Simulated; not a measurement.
**ZnS (F-43m): least direct gap against volume**

The cell of ZnS (F-43m) is scaled evenly and the response computed anew at each volume, on one mesh.

The structure is cubic, space group F-43m (No. 216). Conventional cell: a = 5.404 Å, b = 5.404 Å, c = 5.404 Å, α = 90.00°, β = 90.00°, γ = 90.00°. Zn on site c is surrounded by 4 S at 2.34 Å. S on site a has 4 Zn at 2.34 Å as nearest neighbours.

Method: PBE, independent particles, k-mesh 8×8×8 with interpolation inside its cells, Gaussian parameter 0.1 eV.

Launch of the response step: `dft run input.yaml --threads 4 --pin off --max-ram 8192MiB --backend cpu --events-out ev --progress --plain --runs-dir out`. The series took 55 s in all, on 4 threads of Intel(R) Xeon(R) Processor @ 2.50GHz (Skylake/Cascade Lake), with other jobs on the host.

```tsv
V/V₀	V (Å³, primitive cell)	least direct gap (eV)
0.94	37.09	2.381
0.96	37.88	2.288
0.98	38.66	2.197
1.00	39.45	2.109
1.02	40.24	2.024
1.04	41.03	1.941
1.06	41.82	?
```

For small changes the quantity should be close to linear in ln V.

Working, on the rows shown:

| x = ln(V/V₀) | y = least direct gap |
| --- | --- |
| -0.0618754 | 2.381 |
| -0.040822 | 2.288 |
| -0.0202027 | 2.197 |
| 0 | 2.109 |
| 0.0198026 | 2.024 |
| 0.0392207 | 1.941 |

Means: x̄ = -0.010646, ȳ = 2.1567. Σ(x − x̄)(y − ȳ) = -0.03114, Σ(x − x̄)² = 0.007154. Slope = -0.03114 / 0.007154 = -4.353; intercept = ȳ − slope · x̄ = 2.1103. The line misses the rows shown by at most 0.0014 eV.

Q: What does the fit predict for the withheld row, and how well does it do?

A: At x = 0.058269 the line gives y = 1.8566 eV. The run gave 1.861 eV, so the extrapolation is off by 0.0044 eV, 0.8 % of the range in the table.

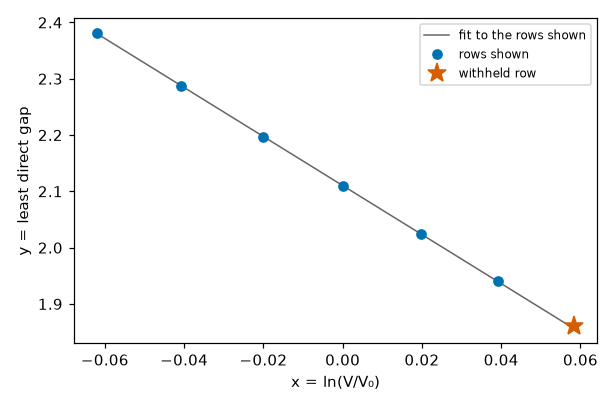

Between the rows on either side of x = 0 the slope is (2.024 − 2.197) / (0.019803 − (-0.020203)) = -4.324. That is a volume deformation potential of -4.3 eV: the least direct gap on this mesh widens by 43 meV for each per cent of compression. The cell comes from an older database entry, whose edges can be off by a per cent or so. PBE gaps are as a rule too small.

[Logs are printed without paths, hosts, clocks, repeated set-up lines and the standing remarks that a program may print on its own settings, such as how far it seeks lower states.]
